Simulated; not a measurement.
Molecular dynamics, with input and output: C₂H₅BrSi (part 1 of 3)

- system: C₂H₅BrSi
- method: RKS r2SCAN/6-31G*

The geometry comes from this level: PBE0-D4/def2-TZVP. Figures and captions count atoms from 1; the log counts them from 0 in places.

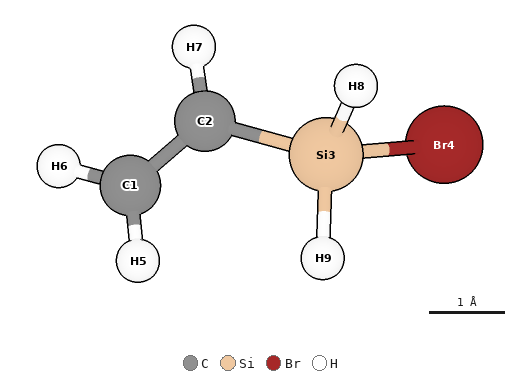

*The input geometry (ball-and-stick view, seen at a tilt; atoms are numbered from 1 in the order of the input).*

Bond lengths as drawn: Br–Si 2.23 Å, C–C 1.33 Å, C–H 1.09 Å, C–Si 1.85 Å and H–Si 1.48 Å.

Summary

| quantity | value |
| --- | --- |
| outcome | finished |
| mean temperature over the second half | 176 K |
| trajectory | 50 steps, 25 fs |
| ensemble | nvt_langevin |
| temperature in the input | 300 K |
| time step | 0.5 fs |
| potential energy (last step) | −80068.3759 eV |
| SCF solution under orbital rotations (last step) | stable |
| largest force (length of the vector) (last step) | 3.317 eV/Å |
| dipole moment (last step) | 3.05 D |
| hardware | 4 threads of Intel Xeon @ 2.60GHz, 23 GiB of memory available, shared host |
| wall time | 63 s (CPU time 3.9 min) |
| peak memory | 0.47 GiB |

Remarks

So short a trajectory is not equilibrated. The logged temperature at the start can lie below the typed one, since it is counted over all degrees of freedom. The mean temperature stays far from the 300 K of the thermostat over the second half: the run isn't equilibrated.

Input file
```yaml
crystal:
  periodic: [false, false, false]
  atoms:
    - {symbol: C, position_ang: [-0.405817, 1.503790, -0.203175]}
    - {symbol: C, position_ang: [0.453632, 0.497430, -0.339723]}
    - {symbol: Si, position_ang: [0.141654, -1.157486, 0.421355]}
    - {symbol: Br, position_ang: [-0.025684, -2.710934, -1.167920]}
    - {symbol: H, position_ang: [-1.333417, 1.391871, 0.351446]}
    - {symbol: H, position_ang: [-0.224590, 2.482347, -0.638776]}
    - {symbol: H, position_ang: [1.365232, 0.657144, -0.911959]}
    - {symbol: H, position_ang: [1.254962, -1.586098, 1.301404]}
    - {symbol: H, position_ang: [-1.137373, -1.124465, 1.170146]}
basis:
  gaussian: {orbitals: "6-31G*"}
hamiltonian: {xc: {name: r2SCAN}}
md: {timestep: 0.5 fs, n_steps: 50, ensemble: nvt_langevin, temperature: 300, initial_velocities: maxwell_boltzmann, friction: 0.01, seed: 385}
```

Launch command:
```bash
dft run in.yaml --threads 4 --pin off --events-out ev --progress --plain --max-ram 10444MiB
```

Log
```
Functional definition: r2SCAN
  name "r2SCAN"
  cite "Furness, Kaplan, Ning, Perdew & Sun, J. Phys. Chem. Lett. 11, 8208 (2020) doi:10.1021/acs.jpclett.0c02405"
  cite "Furness, Kaplan, Ning, Perdew & Sun, J. Phys. Chem. Lett. 11, 9248 (2020) doi:10.1021/acs.jpclett.0c03077"
  parent r2scan
  parameter k0 = 0.174
  parameter k1 = 0.065
  parameter a1 = 4.9479
  exchange = r2scan_x(k0 = k0, k1 = k1, a1 = a1)
  correlation = r2scan_c
1110 factors; their error is unknown
mean field evaluation 1: about -80064.3231 eV, gradient 4.1e1 eV
mean field evaluation 2: about -80060.6529 eV, gradient 5.4e1 eV
mean field evaluation 4: about -80068.6399 eV, gradient 2.1e0 eV
mean field evaluation 8: about -80068.5687 eV, gradient 3.0e-1 eV
mean field evaluation 16: about -80068.5689 eV, gradient 1.0e-5 eV
mean field -80068.56885488 eV, -2942.4656329916 hartree, gradient 1.0e-5 eV, S^2 0.000000; 0 other end points of the search recorded, 0 dependent functions left out
the calculation of the forces begins
reference -80068.56886386 eV, -2942.4656333218 hartree; 33, 33 occupied and 61, 61 virtual orbitals, 1110 factors
md step     0: t =     0.00 fs  T =   266.7 K  F+E_penalty+E_count = -80068.56885488 eV  E_kin = 0.310224 eV  (28 SCF iters)
these checks for a lower state are left out or cut short: starts, cluster_reference, orbital_swaps, neighbouring_geometries, increment
1110 factors; their error is unknown
mean field -80068.56482950 eV, -2942.4654850616 hartree, gradient 1.8e-5 eV, S^2 0.000000; 0 other end points of the search recorded, 0 dependent functions left out
the calculation of the forces begins
reference -80068.56483849 eV, -2942.4654853921 hartree; 33, 33 occupied and 61, 61 virtual orbitals, 1110 factors
md step     1: t =     0.50 fs  T =   260.8 K  F+E_penalty+E_count = -80068.56482950 eV  E_kin = 0.303439 eV  (30 SCF iters)
[... from here on the SCF iterations and repeated set-up lines of each step are left out, up to the last step ...]
md step     2: t =     1.00 fs  T =   243.4 K  F+E_penalty+E_count = -80068.55405162 eV  E_kin = 0.283196 eV  (30 SCF iters)
md step     3: t =     1.50 fs  T =   239.7 K  F+E_penalty+E_count = -80068.53816940 eV  E_kin = 0.278824 eV  (30 SCF iters)
md step     4: t =     2.00 fs  T =   236.1 K  F+E_penalty+E_count = -80068.51880455 eV  E_kin = 0.274709 eV  (30 SCF iters)
md step     5: t =     2.50 fs  T =   207.7 K  F+E_penalty+E_count = -80068.49863125 eV  E_kin = 0.241664 eV  (31 SCF iters)
md step     6: t =     3.00 fs  T =   196.9 K  F+E_penalty+E_count = -80068.47957568 eV  E_kin = 0.229004 eV  (30 SCF iters)
md step     7: t =     3.50 fs  T =   195.0 K  F+E_penalty+E_count = -80068.46388428 eV  E_kin = 0.226871 eV  (30 SCF iters)
md step     8: t =     4.00 fs  T =   191.4 K  F+E_penalty+E_count = -80068.45359566 eV  E_kin = 0.222609 eV  (30 SCF iters)
md step     9: t =     4.50 fs  T =   171.5 K  F+E_penalty+E_count = -80068.44730388 eV  E_kin = 0.199463 eV  (31 SCF iters)
md step    10: t =     5.00 fs  T =   166.5 K  F+E_penalty+E_count = -80068.44397021 eV  E_kin = 0.193684 eV  (30 SCF iters)
md step    11: t =     5.50 fs  T =   150.8 K  F+E_penalty+E_count = -80068.44035801 eV  E_kin = 0.175485 eV  (31 SCF iters)
md step    12: t =     6.00 fs  T =   157.1 K  F+E_penalty+E_count = -80068.43356693 eV  E_kin = 0.182751 eV  (30 SCF iters)
md step    13: t =     6.50 fs  T =   148.2 K  F+E_penalty+E_count = -80068.42378851 eV  E_kin = 0.172442 eV  (30 SCF iters)
md step    14: t =     7.00 fs  T =   136.1 K  F+E_penalty+E_count = -80068.41283980 eV  E_kin = 0.158366 eV  (31 SCF iters)
md step    15: t =     7.50 fs  T =   122.8 K  F+E_penalty+E_count = -80068.40431541 eV  E_kin = 0.142915 eV  (31 SCF iters)
md step    16: t =     8.00 fs  T =   137.3 K  F+E_penalty+E_count = -80068.40027399 eV  E_kin = 0.159742 eV  (30 SCF iters)
md step    17: t =     8.50 fs  T =   136.8 K  F+E_penalty+E_count = -80068.39992739 eV  E_kin = 0.159195 eV  (31 SCF iters)
md step    18: t =     9.00 fs  T =   142.5 K  F+E_penalty+E_count = -80068.40267583 eV  E_kin = 0.165766 eV  (28 SCF iters)
md step    19: t =     9.50 fs  T =   145.8 K  F+E_penalty+E_count = -80068.40652155 eV  E_kin = 0.169578 eV  (30 SCF iters)
md step    20: t =    10.00 fs  T =   155.3 K  F+E_penalty+E_count = -80068.40884967 eV  E_kin = 0.180686 eV  (31 SCF iters)
md step    21: t =    10.50 fs  T =   141.3 K  F+E_penalty+E_count = -80068.40904444 eV  E_kin = 0.164345 eV  (30 SCF iters)
md step    22: t =    11.00 fs  T =   132.5 K  F+E_penalty+E_count = -80068.40890845 eV  E_kin = 0.154170 eV  (31 SCF iters)
md step    23: t =    11.50 fs  T =   131.6 K  F+E_penalty+E_count = -80068.40902567 eV  E_kin = 0.153068 eV  (30 SCF iters)
md step    24: t =    12.00 fs  T =   134.1 K  F+E_penalty+E_count = -80068.40893399 eV  E_kin = 0.155971 eV  (31 SCF iters)
md step    25: t =    12.50 fs  T =   137.3 K  F+E_penalty+E_count = -80068.40833913 eV  E_kin = 0.159721 eV  (30 SCF iters)
md step    26: t =    13.00 fs  T =   133.8 K  F+E_penalty+E_count = -80068.40749395 eV  E_kin = 0.155696 eV  (31 SCF iters)
md step    27: t =    13.50 fs  T =   132.0 K  F+E_penalty+E_count = -80068.40813901 eV  E_kin = 0.153583 eV  (30 SCF iters)
md step    28: t =    14.00 fs  T =   144.9 K  F+E_penalty+E_count = -80068.41306149 eV  E_kin = 0.168581 eV  (30 SCF iters)
md step    29: t =    14.50 fs  T =   169.6 K  F+E_penalty+E_count = -80068.42226874 eV  E_kin = 0.197252 eV  (31 SCF iters)
md step    30: t =    15.00 fs  T =   180.2 K  F+E_penalty+E_count = -80068.43310756 eV  E_kin = 0.209622 eV  (30 SCF iters)
md step    31: t =    15.50 fs  T =   189.5 K  F+E_penalty+E_count = -80068.44420465 eV  E_kin = 0.220402 eV  (31 SCF iters)
md step    32: t =    16.00 fs  T =   204.5 K  F+E_penalty+E_count = -80068.45436473 eV  E_kin = 0.237957 eV  (31 SCF iters)
md step    33: t =    16.50 fs  T =   207.5 K  F+E_penalty+E_count = -80068.46335779 eV  E_kin = 0.241449 eV  (30 SCF iters)
md step    34: t =    17.00 fs  T =   207.4 K  F+E_penalty+E_count = -80068.46972583 eV  E_kin = 0.241270 eV  (30 SCF iters)
md step    35: t =    17.50 fs  T =   219.6 K  F+E_penalty+E_count = -80068.47114567 eV  E_kin = 0.255462 eV  (30 SCF iters)
md step    36: t =    18.00 fs  T =   218.2 K  F+E_penalty+E_count = -80068.46821121 eV  E_kin = 0.253804 eV  (30 SCF iters)
md step    37: t =    18.50 fs  T =   219.8 K  F+E_penalty+E_count = -80068.46204738 eV  E_kin = 0.255721 eV  (47 SCF iters)
md step    38: t =    19.00 fs  T =   206.3 K  F+E_penalty+E_count = -80068.45257627 eV  E_kin = 0.239986 eV  (30 SCF iters)
md step    39: t =    19.50 fs  T =   192.2 K  F+E_penalty+E_count = -80068.43998098 eV  E_kin = 0.223637 eV  (30 SCF iters)
md step    40: t =    20.00 fs  T =   189.1 K  F+E_penalty+E_count = -80068.42616290 eV  E_kin = 0.219980 eV  (31 SCF iters)
md step    41: t =    20.50 fs  T =   184.5 K  F+E_penalty+E_count = -80068.41365133 eV  E_kin = 0.214607 eV  (30 SCF iters)
md step    42: t =    21.00 fs  T =   176.0 K  F+E_penalty+E_count = -80068.40232253 eV  E_kin = 0.204789 eV  (30 SCF iters)
md step    43: t =    21.50 fs  T =   173.4 K  F+E_penalty+E_count = -80068.39087432 eV  E_kin = 0.201778 eV  (30 SCF iters)
md step    44: t =    22.00 fs  T =   158.0 K  F+E_penalty+E_count = -80068.38067557 eV  E_kin = 0.183862 eV  (30 SCF iters)
md step    45: t =    22.50 fs  T =   158.1 K  F+E_penalty+E_count = -80068.37292839 eV  E_kin = 0.183960 eV  (30 SCF iters)
md step    46: t =    23.00 fs  T =   156.8 K  F+E_penalty+E_count = -80068.36692711 eV  E_kin = 0.182362 eV  (30 SCF iters)
md step    47: t =    23.50 fs  T =   139.9 K  F+E_penalty+E_count = -80068.36353393 eV  E_kin = 0.162698 eV  (31 SCF iters)
md step    48: t =    24.00 fs  T =   150.5 K  F+E_penalty+E_count = -80068.36488716 eV  E_kin = 0.175071 eV  (30 SCF iters)
md step    49: t =    24.50 fs  T =   152.2 K  F+E_penalty+E_count = -80068.36990799 eV  E_kin = 0.177079 eV  (30 SCF iters)
these checks for a lower state are left out or cut short: starts, cluster_reference, orbital_swaps, neighbouring_geometries, increment
1110 factors; their error is unknown
mean field -80068.37590879 eV, -2942.4585423535 hartree, gradient 1.6e-5 eV, S^2 0.000000; 0 other end points of the search recorded, 0 dependent functions left out
the calculation of the forces begins
reference -80068.37591780 eV, -2942.4585426848 hartree; 33, 33 occupied and 61, 61 virtual orbitals, 1110 factors
1110 factors; their error is unknown
mean field evaluation 416: about -80068.3739 eV, gradient 4.7e0 eV
mean field -80068.37590879 eV, -2942.4585423535 hartree, gradient 2.1e-5 eV, S^2 0.000000; 1 other end points of the search recorded, 0 dependent functions left out
the calculation of the forces begins
reference -80068.37591780 eV, -2942.4585426848 hartree; 33, 33 occupied and 61, 61 virtual orbitals, 1110 factors
md step    50: t =    25.00 fs  T =   162.3 K  F+E_penalty+E_count = -80068.37590879 eV  E_kin = 0.188762 eV  (29 SCF iters)
```

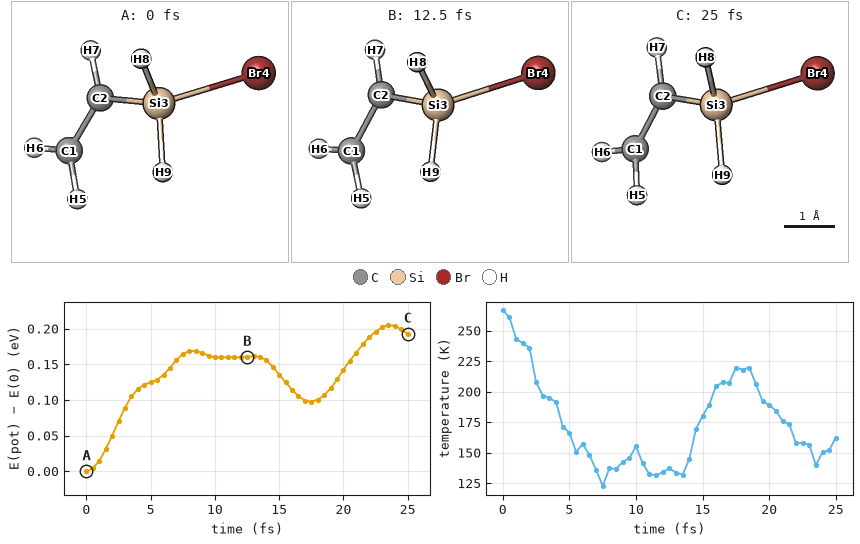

*Frames of the molecular dynamics (ball-and-stick, seen at a tilt) above the curves, on which the letters mark them.*

The trajectory kept here has 51 frames over 25 fs. The temperature starts at 267 K, ranges from 123 to 267 K and averages 176 K over the second half. The potential energy ends 0.193 eV above its first value. After an unweighted best fit of the last frame on the first, the root-mean-square displacement is 0.10 Å.

```
Total energy: -80068.37591780 eV, -2942.4585426848 hartree
Atom 0 at    -0.409559     1.394363    -0.223934 Å, force    -1.873097     2.569382     0.944872 eV/Å
Atom 1 at     0.468067     0.440319    -0.329877 Å, force     1.822494    -1.694817     0.010235 eV/Å
Atom 2 at     0.112447    -1.154827     0.522992 Å, force     0.291036    -1.127199    -0.688657 eV/Å
Atom 3 at    -0.045698    -2.665125    -1.198094 Å, force    -0.045586     0.190311     0.379708 eV/Å
Atom 4 at    -1.243522     1.305947     0.492916 Å, force     0.020223    -0.095649    -0.492031 eV/Å
Atom 5 at    -0.346954     2.400491    -0.664454 Å, force     0.188819    -0.370335    -0.164022 eV/Å
Atom 6 at     1.385935     0.529968    -0.921243 Å, force    -0.235866     0.087229    -0.115840 eV/Å
Atom 7 at     1.219929    -1.752827     1.352643 Å, force    -0.351813     0.365600    -0.003613 eV/Å
Atom 8 at    -1.219758    -1.122011     1.186448 Å, force     0.183789     0.075477     0.129348 eV/Å
Dipole moment:     0.041292     0.551016     0.311120 e Å
```

Trajectory as extended XYZ (Å, eV, eV/Å), 49 of the 51 frames kept, from step=0 to step=50
```
9
Properties=species:S:1:pos:R:3:forces:R:3 step=0 time_fs=0.0 energy=-80068.56886 temperature=266.7
C    -0.4058    1.5038   -0.2032   -0.3268   0.3787   0.0534
C     0.4536    0.4974   -0.3397    0.3242  -0.4066  -0.0185
Si    0.1417   -1.1575    0.4214    0.0136   0.0013   0.0781
Br   -0.0257   -2.7109   -1.1679   -0.0198  -0.1714  -0.1511
H    -1.3334    1.3919    0.3514   -0.1311   0.0158   0.0663
H    -0.2246    2.4823   -0.6388    0.0086   0.1499  -0.0531
H     1.3652    0.6571   -0.9120    0.1353   0.0342  -0.0883
H     1.2550   -1.5861    1.3014    0.0410  -0.0163   0.0634
H    -1.1374   -1.1245    1.1701   -0.0451   0.0145   0.0497
9
Properties=species:S:1:pos:R:3:forces:R:3 step=1 time_fs=0.5 energy=-80068.56483 temperature=260.8
C    -0.4027    1.4993   -0.2019   -0.6615   0.8425   0.0252
C     0.4534    0.4966   -0.3404    0.5210  -0.5510  -0.1029
Si    0.1407   -1.1576    0.4229    0.0269   0.0469   0.0747
Br   -0.0256   -2.7104   -1.1687   -0.0273  -0.1535  -0.1108
H    -1.3343    1.3846    0.3532   -0.0143   0.0364   0.0210
H    -0.2341    2.4873   -0.6448   -0.0004  -0.1477   0.0757
H     1.3586    0.6623   -0.9219    0.1449  -0.0124  -0.0633
H     1.2504   -1.5775    1.3085    0.0775  -0.0516   0.0629
H    -1.1309   -1.1111    1.1836   -0.0667  -0.0096   0.0175
9
Properties=species:S:1:pos:R:3:forces:R:3 step=2 time_fs=1.0 energy=-80068.55405 temperature=243.4
C    -0.3997    1.4951   -0.2008   -1.0043   1.2695   0.0191
C     0.4534    0.4961   -0.3410    0.7382  -0.6993  -0.2048
Si    0.1394   -1.1577    0.4242    0.0448   0.0958   0.0826
Br   -0.0255   -2.7099   -1.1694   -0.0352  -0.1370  -0.0728
H    -1.3346    1.3771    0.3564    0.1061   0.0626  -0.0324
H    -0.2433    2.4920   -0.6506   -0.0019  -0.4119   0.1925
H     1.3529    0.6671   -0.9322    0.1281  -0.0611  -0.0228
H     1.2462   -1.5687    1.3155    0.1071  -0.0852   0.0575
H    -1.1246   -1.0978    1.1973   -0.0829  -0.0336  -0.0189
9
Properties=species:S:1:pos:R:3:forces:R:3 step=3 time_fs=1.5 energy=-80068.53817 temperature=239.7
C    -0.3966    1.4913   -0.2000   -1.3654   1.6181   0.0500
C     0.4537    0.4956   -0.3415    0.9559  -0.8360  -0.3165
Si    0.1381   -1.1579    0.4255    0.0630   0.1453   0.1008
Br   -0.0255   -2.7094   -1.1701   -0.0434  -0.1218  -0.0370
H    -1.3355    1.3693    0.3593    0.2415   0.0919  -0.0940
H    -0.2527    2.4953   -0.6552    0.0116  -0.6121   0.2801
H     1.3480    0.6720   -0.9426    0.0977  -0.1120   0.0297
H     1.2422   -1.5603    1.3225    0.1313  -0.1162   0.0476
H    -1.1185   -1.0848    1.2114   -0.0921  -0.0571  -0.0608
9
Properties=species:S:1:pos:R:3:forces:R:3 step=4 time_fs=2.0 energy=-80068.51880 temperature=236.1
C    -0.3934    1.4877   -0.1992   -1.7343   1.8866   0.1087
C     0.4543    0.4951   -0.3418    1.1716  -0.9560  -0.4399
Si    0.1369   -1.1581    0.4267    0.0690   0.1940   0.1312
Br   -0.0256   -2.7088   -1.1708   -0.0518  -0.1076  -0.0022
H    -1.3374    1.3619    0.3613    0.3867   0.1186  -0.1557
H    -0.2623    2.4965   -0.6591    0.0401  -0.7424   0.3358
H     1.3434    0.6764   -0.9538    0.0525  -0.1641   0.0968
H     1.2385   -1.5520    1.3293    0.1518  -0.1466   0.0367
H    -1.1130   -1.0711    1.2257   -0.0856  -0.0825  -0.1115
```
